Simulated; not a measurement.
# B2H2 (triplet): wave-function methods side by side at distance B1–B2 = 3.449 Å, 6-31G, part 2 of 2

Gaussian basis; 6-31G, core rule «outside noble gas», up to 2 orbitals frozen. The steps go on from the part before.

### 12 CASSCF and MRCISD+Q, 8 electrons in 10 orbitals

Input file in.yaml:

```yaml
crystal:
  periodic: [false, false, false]
  atoms:
    - {symbol: B, position_ang: [0.000000, 0.000000, 1.528108]}
    - {symbol: B, position_ang: [0.000000, 0.000000, -1.920892]}
    - {symbol: H, position_ang: [0.000000, 1.047868, 2.106470]}
    - {symbol: H, position_ang: [0.000000, -1.047868, 2.106470]}
basis:
  gaussian: {orbitals: 6-31G}
magnetization: {spin_polarized: false, initial_magnetization: 2}
correlation: {method: fic_mrcisd_q, electrons: outside_noble_gas, active_space: {window: {electrons: 8, orbitals: 10}, shells: [{species: B, l: s, shell: 2}, {species: B, l: p, shell: 2}, {species: H, l: s, shell: 1}]}}
```

Started as:

```console
> dft run in.yaml --threads 1 --pin off --events-out ev --progress --plain --max-ram 2393MiB
```

Log, cut to the lines that bear on the results:

```text
Functional definition: HF
  name "HF"
  cite "Fock, Z. Phys. 61, 126 (1930) doi:10.1007/BF01340294"
  parent pbe
[...]
496 factors; integrals over basis functions are off by at most 1.0e-7 eV
[...]
mean field -1367.62375426 eV, -50.2592459603 hartree, gradient 3.2e-6 eV, S^2 2.000000; 15 other end points of the search recorded, 0 dependent functions left out
reference -1367.62375426 eV, -50.2592459603 hartree; 7, 5 occupied and 15, 17 virtual orbitals, 496 factors
state -1369.55536439 eV, -50.3302313232 hartree
contracted CI cycle   1: correlation 0.00000000 eV, 0.0000000000 hartree, residual 5.73e0 eV
contracted CI cycle   2: correlation -0.69096646 eV, -0.0253925492 hartree, residual 1.46e0 eV
contracted CI cycle   3: correlation -0.73106772 eV, -0.0268662433 hartree, residual 2.56e-1 eV
contracted CI cycle   4: correlation -0.73243189 eV, -0.0269163755 hartree, residual 6.12e-2 eV
contracted CI cycle   5: correlation -0.73249684 eV, -0.0269187622 hartree, residual 1.29e-2 eV
contracted CI cycle   6: correlation -0.73250006 eV, -0.0269188806 hartree, residual 2.98e-3 eV
contracted CI cycle   7: correlation -0.73250020 eV, -0.0269188859 hartree, residual 6.55e-4 eV
state -1369.55536439 eV, -50.3302313232 hartree; corrected -1370.30075452 eV, -50.3576239054 hartree
Total energy: -1370.30075452 eV, -50.3576239054 hartree
Checks for a lower state left out: starts, orbital_swaps
```

Wall time 6.5 s (1 thread of Arm Neoverse V1, shared host); peak memory 0.51 GiB.

From the report: 11,000 determinants; active occupations 1.98, 1.98, 1.89, 1.00, 1.00, 0.06, 0.06, 0.02, 0.02, 0.02.

### 13 CASSCF and NEVPT2, 8 electrons in 10 orbitals

Input file in.yaml:

```yaml
crystal:
  periodic: [false, false, false]
  atoms:
    - {symbol: B, position_ang: [0.000000, 0.000000, 1.528108]}
    - {symbol: B, position_ang: [0.000000, 0.000000, -1.920892]}
    - {symbol: H, position_ang: [0.000000, 1.047868, 2.106470]}
    - {symbol: H, position_ang: [0.000000, -1.047868, 2.106470]}
basis:
  gaussian: {orbitals: 6-31G}
magnetization: {spin_polarized: false, initial_magnetization: 2}
correlation: {method: sc_nevpt2, electrons: outside_noble_gas, active_space: {window: {electrons: 8, orbitals: 10}, shells: [{species: B, l: s, shell: 2}, {species: B, l: p, shell: 2}, {species: H, l: s, shell: 1}]}}
```

Launched as before.

Log, cut to the lines that bear on the results:

```text
Functional definition: HF
  name "HF"
  cite "Fock, Z. Phys. 61, 126 (1930) doi:10.1007/BF01340294"
  parent pbe
[...]
496 factors; integrals over basis functions are off by at most 1.0e-7 eV
[...]
mean field -1367.62375426 eV, -50.2592459603 hartree, gradient 3.2e-6 eV, S^2 2.000000; 15 other end points of the search recorded, 0 dependent functions left out
reference -1367.62375426 eV, -50.2592459603 hartree; 7, 5 occupied and 15, 17 virtual orbitals, 496 factors
state -1369.55536439 eV, -50.3302313232 hartree
state -1369.55536439 eV, -50.3302313232 hartree; corrected -1370.04294584 eV, -50.3481496111 hartree
Total energy: -1370.04294584 eV, -50.3481496111 hartree
Checks for a lower state left out: starts, orbital_swaps
```

Wall time 4.2 s (1 thread of Arm Neoverse V1, shared host).

From the report: 11,000 determinants; active occupations 1.98, 1.98, 1.89, 1.00, 1.00, 0.06, 0.06, 0.02, 0.02, 0.02.

### 14 Full CI

Edit in.yaml of step 13 so:

```diff
@@ -10,2 +10,2 @@
 magnetization: {spin_polarized: false, initial_magnetization: 2}
-correlation: {method: sc_nevpt2, electrons: outside_noble_gas, active_space: {window: {electrons: 8, orbitals: 10}, shells: [{species: B, l: s, shell: 2}, {species: B, l: p, shell: 2}, {species: H, l: s, shell: 1}]}}
+correlation: {method: fci, electrons: outside_noble_gas}
```

The command is unchanged.

Log, cut to the lines that bear on the results:

```text
Functional definition: HF
  name "HF"
  cite "Fock, Z. Phys. 61, 126 (1930) doi:10.1007/BF01340294"
  parent pbe
[...]
496 factors; integrals over basis functions are off by at most 1.0e-7 eV
[...]
mean field -1367.62375426 eV, -50.2592459603 hartree, gradient 2.7e-9 eV, S^2 2.000000; 15 other end points of the search recorded, 0 dependent functions left out
[...]
determinant -1367.62375426 eV, -50.2592459603 hartree, with singles and doubles -1370.25786355 eV, -50.3560476914 hartree
determinant -1367.61025934 eV, -50.2587500312 hartree, with singles and doubles -1370.23974592 eV, -50.3553818807 hartree
determinant -1367.33185069 eV, -50.2485187019 hartree, with singles and doubles -1369.94923686 eV, -50.3447058698 hartree
determinant -1366.16330177 eV, -50.2055753213 hartree, with singles and doubles -1369.07960280 eV, -50.3127474074 hartree
determinant -1367.62375426 eV, -50.2592459603 hartree, with singles and doubles -1370.25893031 eV, -50.3560868942 hartree
determinant -1367.61025934 eV, -50.2587500312 hartree, with singles and doubles -1370.24102159 eV, -50.3554287607 hartree
determinant -1367.33185069 eV, -50.2485187019 hartree, with singles and doubles -1369.94984466 eV, -50.3447282058 hartree
2 core orbitals not correlated: weight in the atoms' cores, before any rotation towards them, 1.000 or more for the frozen orbitals, at most 0.000 for the correlated occupied ones
reference -1367.62375426 eV, -50.2592459603 hartree; 5, 3 occupied and 15, 17 virtual orbitals, 496 factors
state -1370.30530352 eV, -50.3577910779 hartree
Total energy: -1370.30530352 eV, -50.3577910779 hartree
```

Run time: 57 s. Hardware: 1 thread of Arm Neoverse V1, shared host; peak memory 0.65 GiB.

From the report: 5,855,680 determinants, symmetry B1.

### 15 How many determinants matter

Natural occupations of the FCI state about the gap (report; correlated orbitals 1 to 10): 1.969, 1.968, 1.887, 0.990, 0.986, 0.058, 0.053, 0.020, 0.020, 0.020. The count of effectively unpaired electrons, Σ n²(2 − n)², is 2.08; a single determinant of this spin has 2.

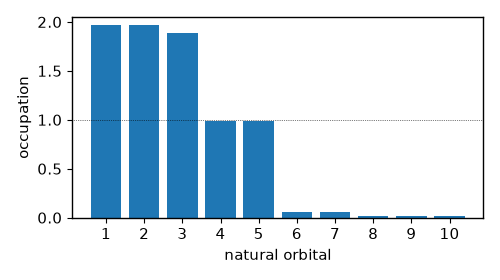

Natural occupations of the FCI state.

### 16 The ladder

The yardstick is full CI for this spin, exact in this basis with these frozen cores. Rows without a time come out of other runs: HF, MP2 and CCSD of CCSD(T), CCSDT of CCSDT(Q), CASSCF and MRCISD of the multireference runs.

Differences are taken before rounding.

```
          method  energy from the lowest ROHF (meV)  from FCI (meV)    time
             ROHF                               0.0         +2681.6        
             UHF                             -21.6         +2660.0        
            RMP2                           -1721.0          +960.6        
            UMP2                           -1724.6          +957.0        
            CISD                           -2501.7          +179.9  0.84 s
           RCCSD                           -2635.2           +46.4        
           UCCSD                           -2635.1           +46.5        
        RCCSD(T)                           -2664.8           +16.8   1.3 s
        UCCSD(T)                           -2664.8           +16.8   1.5 s
         BCCD(T)                           -2664.8           +16.8   1.5 s
          RCCSDT                           -2680.7            +0.9        
          UCCSDT                           -2680.9            +0.7        
          CISDTQ                           -2676.3            +5.2   6.5 s
       RCCSDT(Q)                           -2681.3            +0.3   4.8 s
       UCCSDT(Q)                           -2681.5            +0.1   4.7 s
     CASSCF pair                            -503.6         +2178.0        
     NEVPT2 pair                           -1874.7          +806.9  0.84 s
     MRCISD pair                           -2551.8          +129.8        
   MRCISD+Q pair                           -2680.5            +1.1   1.2 s
  CASSCF valence                           -1931.6          +749.9        
  NEVPT2 valence                           -2419.2          +262.4   4.2 s
  MRCISD valence                           -2664.1           +17.4        
MRCISD+Q valence                           -2677.0            +4.5   6.5 s
             FCI                           -2681.6               0    57 s
```

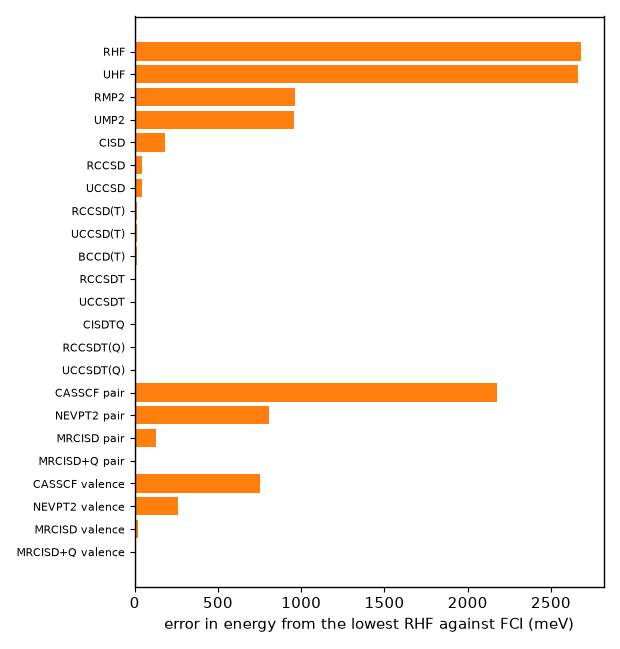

How far each level lands from FCI.

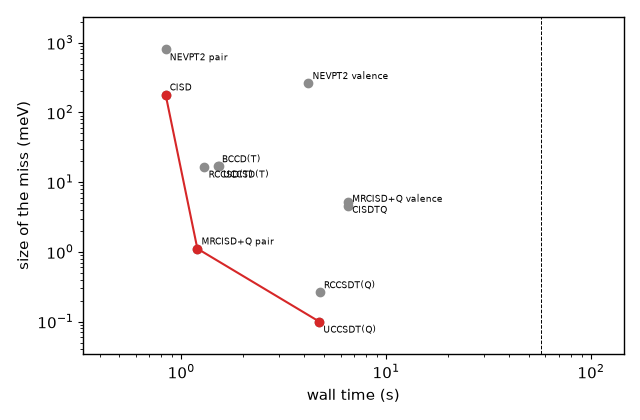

Miss against cost. Red marks the levels that no quicker level drawn beats (of those quicker than the yardstick), and the dashed line is the time of FCI. Misses under 0.1 meV are drawn at that value. Times are from a shared host.

### 17 Outcome

The summary covers parts 1 to 2.

```
                         quantity                                                                                                                       value
          FCI from the ROHF energy                                                                                                                  -2.6816 eV
                    RMP2 from FCI                                                                                                                  +960.6 meV
                    UMP2 from FCI                                                                                                                  +957.0 meV
                   RCCSD from FCI                                                                                                                   +46.4 meV
                RCCSD(T) from FCI                                                                                                                   +16.8 meV
                UCCSD(T) from FCI                                                                                                                   +16.8 meV
               RCCSDT(Q) from FCI                                                                                                                    +0.3 meV
               UCCSDT(Q) from FCI                                                                                                                    +0.1 meV
             NEVPT2 pair from FCI                                                                                                                  +806.9 meV
           MRCISD+Q pair from FCI                                                                                                                    +1.1 meV
          NEVPT2 valence from FCI                                                                                                                  +262.4 meV
levels within 1 kcal/mol (43 meV)  RCCSD(T), UCCSD(T), BCCD(T), RCCSDT, UCCSDT, CISDTQ, RCCSDT(Q), UCCSDT(Q), MRCISD+Q pair, MRCISD valence, MRCISD+Q valence
                    T1 diagnostic                                                                                                                       0.013
   effectively unpaired electrons                                                                                                                        2.08
```

RCCSD(T) lands +16.8 meV from the yardstick (0.6 % of the correlation energy). One determinant dominates. Of the multireference levels listed MRCISD+Q pair comes nearest in total energy (+1.1 meV), which doesn't show that its space is the better one. These misses are within one basis, not against nature; the frozen cores of restricted and unrestricted runs differ, which can shift their rows.

Levels on UHF freeze UHF's core orbitals, full CI those of ROHF, so the U rows can settle a little off it for that reason alone.

With open shells the CI space here admits some triples and quadruples, so it is larger than plain CISD.

For cost: UCCSDT(Q) gets within 0.1 meV in 4.7 s, where FCI took 57 s; the quickest level in the cost chart, CISD, takes 0.84 s and misses by 179.9 meV.
